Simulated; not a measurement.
# KF: thermopower of holes and electrons

Carobbiite (KF) in the cubic space group Fm3̄m, with a = 5.344 Å. Bands from Quantum ESPRESSO (PBE, 18 × 18 × 18 k-points) were interpolated to a fine mesh. Transport follows from them with one relaxation time τ for all states and with bands that stay as they are when carriers are added.

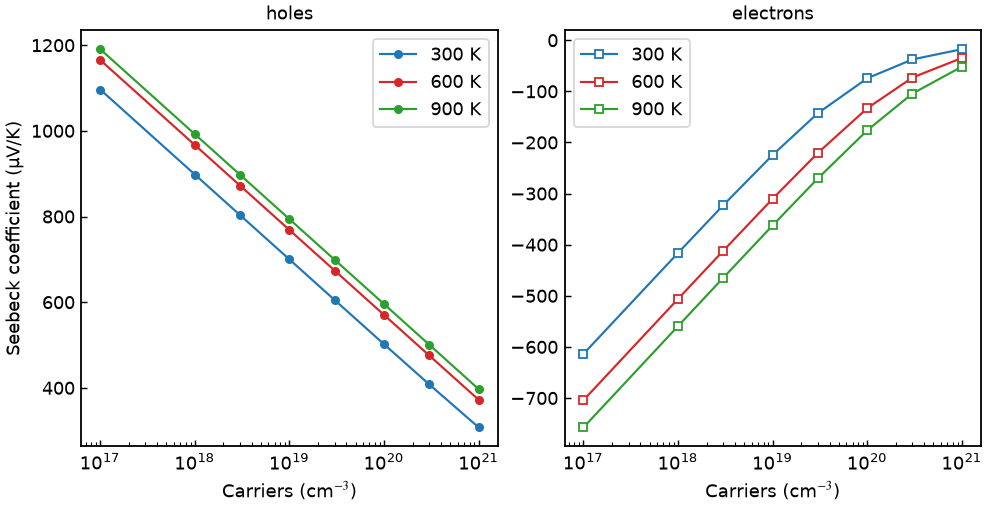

With 10²⁰ carriers per cm³ at 300 K, holes give 502 µV/K and electrons −74 µV/K. The larger value goes with the band edge that holds more states: the density-of-states masses at 300 K are 20 m_e for holes and 0.55 m_e for electrons, all valleys counted. Between 10¹⁸ and 10¹⁹ cm⁻³ |S| of holes falls by 198 µV/K, close to (k_B/e) ln 10 = 198 µV/K, the step per tenfold doping when carriers are few enough for Boltzmann statistics. At every doping shown |S| is larger at 900 K than at 300 K. A crystal with so wide a gap can hardly be doped like this; the curves show what its bands alone would give.

Values given without a source come from calculations.

Measured cost of this study's runs, whether or not they are used above (Quantum ESPRESSO's pw.x, PBE, KF, 2 atoms), all on 8 MPI ranks of Intel Xeon Platinum 8259CL at 2.50GHz (Skylake/Cascade Lake), shared host:

| run | k-mesh | cutoff | dense mesh | runs | wall time |
| --- | --- | --- | --- | --- | --- |
| SCF | 8×8×8 | 84 Ry | – | 1 | 6.2 s |
| states at fixed density | 18×18×18 | 84 Ry | 18×18×18 | 1 | 21 s |
| bands at fixed density | – | 84 Ry | – | 7 | 1.7 to 21 s each |
| SCF | 6×6×6 | 84 Ry | – | 6 | 3.6 to 5.2 s each |
| SCF | 8×8×8 | 60 Ry | – | 1 | 5.9 s |
| states at fixed density | 18×18×18 | 60 Ry | 18×18×18 | 1 | 8.7 s |
| bands at fixed density | – | 60 Ry | – | 1 | 10 s |

Each time is that of one step. Some steps read the files of earlier runs, which need not all be listed here.

[This study's Quantum ESPRESSO runs used version 7.5.]
